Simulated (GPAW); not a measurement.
# Collinear magnetic orders of FeAs (Westerveldite) with GPAW

A self-consistent run ends on one state, which hangs on the start. Several orders of FeAs (Westerveldite) are started in GPAW and their energies compared.

Program: GPAW 26.7.0. Level of theory: LDA; plane waves with GPAW's PAW setups, scalar-relativistic. Results are calculated unless marked as measured.

**What experiment says.**

“Elucidation of the helical spin structure of FeAs” (2017, arxiv:1702.07660) quotes from earlier work for FeAs, MnP-type (B31) orthorhombic (powder, earlier literature measurement): moment (ordered moment per Fe in the helical state) 0.5 μB [Literature value from early powder refinement assuming a simple helix, a model later …].

Most raw output is cut from this account.

The database entry behind the starting cell differs from later determinations by our own check (old inner coordinates), so it need not match the best structure at ambient conditions.

## (1) The starting structure

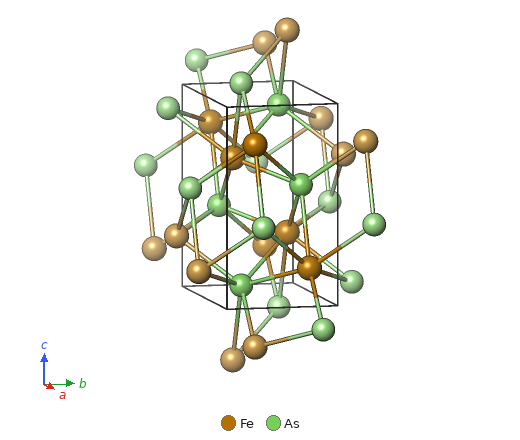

The starting structure, seen slightly off an axis (iron orange, arsenic green). Some periodic images of atoms are drawn too.

## (2) Start 1: ferro ++++

The parallel start comes first: it fits the smallest cell, keeps the most symmetry and shows whether parallel moments form.

File order1.py:

```python
import json
import numpy as np
from ase import Atoms
from ase.parallel import paropen, parprint
from gpaw import GPAW

atoms = Atoms(['Fe', 'Fe', 'Fe', 'Fe', 'As', 'As', 'As', 'As'],
    cell=[[5.439, 0.0, 0.0],
         [0.0, 3.373, 0.0],
         [0.0, 0.0, 6.028]],
    scaled_positions=[[0.99, 0.75, 0.19],
         [0.01, 0.25, 0.81],
         [0.51, 0.25, 0.69],
         [0.49, 0.75, 0.31],
         [0.8, 0.75, 0.58],
         [0.2, 0.25, 0.42],
         [0.7, 0.25, 0.08],
         [0.3, 0.75, 0.92]],
    pbc=True,
    magmoms=[2.8, 2.8, 2.8, 2.8, 0.0, 0.0, 0.0, 0.0])
atoms.calc = GPAW(mode={'name': 'pw', 'ecut': 550},
    xc='LDA',
    kpts={'size': (8, 8, 8), 'gamma': True},
    occupations={'name': 'fermi-dirac', 'width': 0.1},
    convergence={'density': 1e-05, 'energy': 1e-05},
    maxiter=200,
    symmetry={'tolerance': 1e-4},
    txt='order1.txt')
e = atoms.get_potential_energy(force_consistent=True)
res = {'free_energy': e, 'energy_sigma0': atoms.get_potential_energy(), 'fermi_energy': atoms.calc.get_fermi_level()}
res['moments'] = atoms.get_magnetic_moments().tolist()
res['total'] = atoms.get_magnetic_moment()
parprint('site moments (muB):', np.round(res['moments'], 3))
parprint(f"total moment: {res['total']:.3f} muB")
parprint(f'free energy: {e:.6f} eV')
atoms.calc.write('order1.gpw')
with paropen('results.json', 'w') as f:
    json.dump(res, f)
```

Launch:

```bash
$ OMP_NUM_THREADS=1 mpirun -n 4 gpaw python order1.py > order1.log
```

Wall time 16 min (4 MPI ranks of Arm Neoverse V1, shared host); peak memory 2.2 GiB; 63 min of CPU time.

Spin moment in the augmentation sphere by atom:

```tsv
atom	spin moment in the augmentation sphere (μB)
Fe1	0.611
Fe2	0.611
Fe3	0.611
Fe4	0.611
As5	-0.028
As6	-0.028
As7	-0.028
As8	-0.028
```

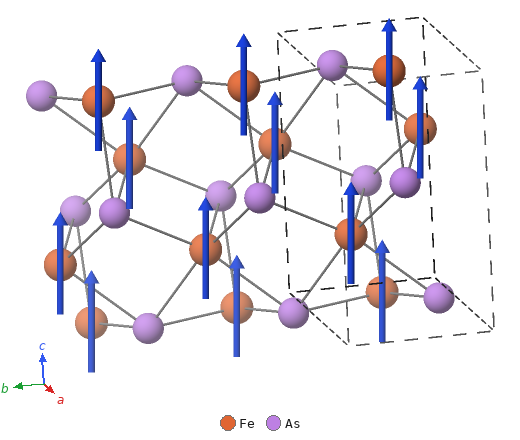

Spin moment in the augmentation sphere as arrows, the longest 0.611 μB. Up and down stand for the sign. Arrows give size and sign along the axis of quantisation, drawn up and down the page. 1×3×1 cells are drawn.

Numbers from this step:

```
magnetization : 2.310 μB
final state   : ferromagnetic
```

After 31 cycles the largest moment stands at 0.611 μB.

## (3) Start 2: antiferro ++--

Reversing part of the moments tests the sign of the couplings between them.

order2.py is the script of step 2 with these lines changed:

```diff
@@ -19,3 +19,3 @@
     pbc=True,
-    magmoms=[2.8, 2.8, 2.8, 2.8, 0.0, 0.0, 0.0, 0.0])
+    magmoms=[2.8, 2.8, -2.8, -2.8, 0.0, 0.0, 0.0, 0.0])
 atoms.calc = GPAW(mode={'name': 'pw', 'ecut': 550},
@@ -27,3 +27,3 @@
     symmetry={'tolerance': 1e-4},
-    txt='order1.txt')
+    txt='order2.txt')
 e = atoms.get_potential_energy(force_consistent=True)
@@ -35,3 +35,3 @@
 parprint(f'free energy: {e:.6f} eV')
-atoms.calc.write('order1.gpw')
+atoms.calc.write('order2.gpw')
 with paropen('results.json', 'w') as f:
```

Launch:

```bash
$ OMP_NUM_THREADS=1 mpirun -n 4 gpaw python order2.py > order2.log
```

The job ended after 11 min (4 MPI ranks; peak memory 2 GiB; 44 min of CPU time).

Spin moment in the augmentation sphere by atom:

```tsv
atom	spin moment in the augmentation sphere (μB)
Fe1	0.770
Fe2	0.770
Fe3	-0.770
Fe4	-0.770
As5	0.002
As6	0.002
As7	-0.002
As8	-0.002
```

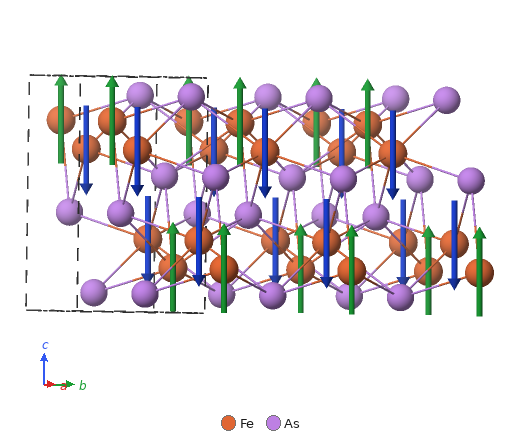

Spin moment in the augmentation sphere as arrows, the longest 0.770 μB. Up and down stand for the sign. Arrows give size and sign along the axis of quantisation, drawn up and down the page. The two directions have two colours. 2×3×1 cells are drawn.

Numbers from this step:

| Item | Value |
| --- | --- |
| magnetization | 0 μB |
| final state | antiferromagnetic |

It lies 3.26 meV a seeded atom under the first start, and its largest moment is 0.770 μB against 0.611 μB.

## (4) Run 3 (antiferro +-+-)

order3.py is the script of step 3 with these lines changed:

```diff
@@ -19,3 +19,3 @@
     pbc=True,
-    magmoms=[2.8, 2.8, -2.8, -2.8, 0.0, 0.0, 0.0, 0.0])
+    magmoms=[2.8, -2.8, 2.8, -2.8, 0.0, 0.0, 0.0, 0.0])
 atoms.calc = GPAW(mode={'name': 'pw', 'ecut': 550},
@@ -27,3 +27,3 @@
     symmetry={'tolerance': 1e-4},
-    txt='order2.txt')
+    txt='order3.txt')
 e = atoms.get_potential_energy(force_consistent=True)
@@ -35,3 +35,3 @@
 parprint(f'free energy: {e:.6f} eV')
-atoms.calc.write('order2.gpw')
+atoms.calc.write('order3.gpw')
 with paropen('results.json', 'w') as f:
```

Launch:

```bash
$ OMP_NUM_THREADS=1 mpirun -n 4 gpaw python order3.py > order3.log
```

It took 12 min on 4 MPI ranks; peak memory 2 GiB; 49 min of CPU time.

Spin moment in the augmentation sphere by atom:

```tsv
atom	spin moment in the augmentation sphere (μB)
Fe1	0.894
Fe2	-0.894
Fe3	0.894
Fe4	-0.894
As5	-0.003
As6	0.003
As7	-0.003
As8	0.003
```

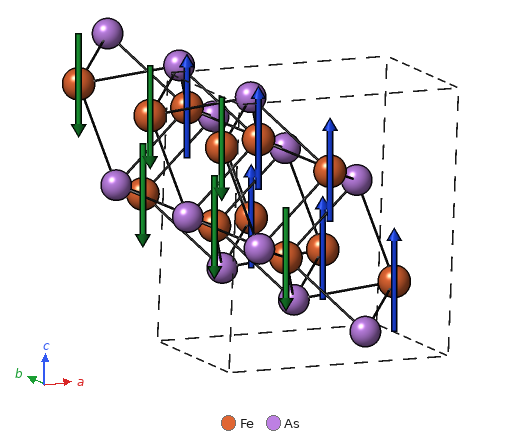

Spin moment in the augmentation sphere as arrows, the longest 0.894 μB. Up and down stand for the sign. Arrows give size and sign along the axis of quantisation, drawn up and down the page. The two directions have two colours. 1×3×1 cells are drawn.

Read from the output:

* magnetization: 0 μB
* final state: antiferromagnetic

It lies 1.24 meV a seeded atom under the first start, and its largest moment is 0.894 μB against 0.611 μB.

## (5) Start 4: no spin polarisation

This run holds no moments, which gives a state to set the others against.

nospin.py is the script of step 4 with these lines changed:

```diff
@@ -18,4 +18,3 @@
          [0.3, 0.75, 0.92]],
-    pbc=True,
-    magmoms=[2.8, -2.8, 2.8, -2.8, 0.0, 0.0, 0.0, 0.0])
+    pbc=True)
 atoms.calc = GPAW(mode={'name': 'pw', 'ecut': 550},
@@ -27,11 +26,7 @@
     symmetry={'tolerance': 1e-4},
-    txt='order3.txt')
+    txt='nospin.txt')
 e = atoms.get_potential_energy(force_consistent=True)
 res = {'free_energy': e, 'energy_sigma0': atoms.get_potential_energy(), 'fermi_energy': atoms.calc.get_fermi_level()}
-res['moments'] = atoms.get_magnetic_moments().tolist()
-res['total'] = atoms.get_magnetic_moment()
-parprint('site moments (muB):', np.round(res['moments'], 3))
-parprint(f"total moment: {res['total']:.3f} muB")
 parprint(f'free energy: {e:.6f} eV')
-atoms.calc.write('order3.gpw')
+atoms.calc.write('nospin.gpw')
 with paropen('results.json', 'w') as f:
```

Launch:

```bash
$ OMP_NUM_THREADS=1 mpirun -n 4 gpaw python nospin.py > nospin.log
```

Wall time 3.8 min (4 MPI ranks); peak memory 1.5 GiB.

Read from the output:

```
final state : non-magnetic (no spin polarisation)
```

It lies 14.8 meV a seeded atom over the first start.

## (6) A faulty input

An input with a fault is tried, to see how the program answers.

File run.py:

```python
import json
import numpy as np
from ase import Atoms
from ase.parallel import paropen, parprint
from gpaw import GPAW

atoms = Atoms(['Fe', 'Fe', 'Fe', 'Fe', 'As', 'As', 'As', 'As'],
    cell=[[5.439, 0.0, 0.0],
         [0.0, 3.373, 0.0],
         [0.0, 0.0, 6.028]],
    scaled_positions=[[0.99, 0.75, 0.19],
         [0.01, 0.25, 0.81],
         [0.51, 0.25, 0.69],
         [0.49, 0.75, 0.31],
         [0.8, 0.75, 0.58],
         [0.2, 0.25, 0.42],
         [0.7, 0.25, 0.08],
         [0.3, 0.75, 0.92]],
    pbc=True,
    magmoms=[2.8, 2.8, 2.8, 2.8, 0.0, 0.0, 0.0, 0.0])
atoms.calc = GPAW(mode={'name': 'pw', 'ecut': 550},
    xc='LDA',
    kpts={'size': (8, 8, 8), 'gamma': True},
    occupation={'name': 'fermi-dirac', 'width': 0.1},
    convergence={'density': 1e-05, 'energy': 1e-05},
    maxiter=75,
    symmetry={'tolerance': 1e-4},
    txt='run.txt')
e = atoms.get_potential_energy(force_consistent=True)
res = {'free_energy': e, 'energy_sigma0': atoms.get_potential_energy(), 'fermi_energy': atoms.calc.get_fermi_level()}
res['moments'] = atoms.get_magnetic_moments().tolist()
res['total'] = atoms.get_magnetic_moment()
parprint('site moments (muB):', np.round(res['moments'], 3))
parprint(f"total moment: {res['total']:.3f} muB")
parprint(f'free energy: {e:.6f} eV')
atoms.calc.write('run.gpw')
with paropen('results.json', 'w') as f:
    json.dump(res, f)
```

Launch:

```bash
$ OMP_NUM_THREADS=1 mpirun -n 4 gpaw python run.py > run.log
```

Run time: 12 s. Hardware: 4 MPI ranks; peak memory 0.48 GiB.

The input was rejected at the start.

The program's message: “TypeError: GPAW() got an unexpected keyword argument 'occupation'”

A key was misspelt on purpose.

The name must match the manual letter for letter.

## (7) The states side by side

These are free energies at a smearing of 0.1 eV, so its entropy term is in the differences. They are divided by the number of seeded atoms, so that cells of unlike size compare.

Orders:

```tsv
start	final state	typed order kept	energy over the lowest (meV a seeded atom)	largest site moment (μB)	net moment (μB a primitive cell)	mesh matched	CPU time (s)
ferro ++++	ferromagnetic	yes	3.258	0.6113	2.31	yes	3774
antiferro ++--	antiferromagnetic	yes	0	0.7699	0	yes	2623
antiferro +-+-	antiferromagnetic	yes	2.015	0.8935	0	yes	2966
no spin polarisation	non-magnetic	-	18.02	0	0	yes	912
```

## (8) What came out

| Item | Value |
| --- | --- |
| lowest state found | antiferromagnetic (typed antiferro ++--) |
| largest site moment | 0.770 μB |
| next state | antiferromagnetic, 2.02 meV a seeded atom higher |
| energy gained by spin polarisation | 18.0 meV a seeded atom |

The lowest state found is antiferromagnetic, reached from the start antiferro ++--, with moments up to 0.770 μB. The two lowest states lie so close that the mesh, the functional or spin–orbit coupling could swap them. Spin polarisation gains little. Only 4 starts are shown; other collinear patterns, canted and longer-period orders are not. Computed site moments are spin alone, inside the augmentation sphere; measured ones also hold the orbital part and what lies outside the sphere, and fluctuations can lower them.

Calculation against experiment:

```
        quantity  measured             LDA
moment (Fe) (μB)       0.5  0.77 (+54.0 %)
```

Measured values from arxiv:1702.07660 (2017).

Verdict: The moment is off by +54.0 %. No cell relaxation is part of this session.

[Logs and program files are shortened in this print: banners, set-up blocks, solver, clock and traceback lines can be left out without a mark of their own.]

[Logs are printed without paths, hosts, clocks, repeated set-up lines and the standing remarks that a program may print on its own settings, such as how far it seeks lower states.]

[Hosts, paths, dates, database ids (printed as entryN), source tags and the programs' standing remarks are cut or masked in the printed files.]

[Where a cell is said to come from a database of computed structures, the database is the Materials Project.]
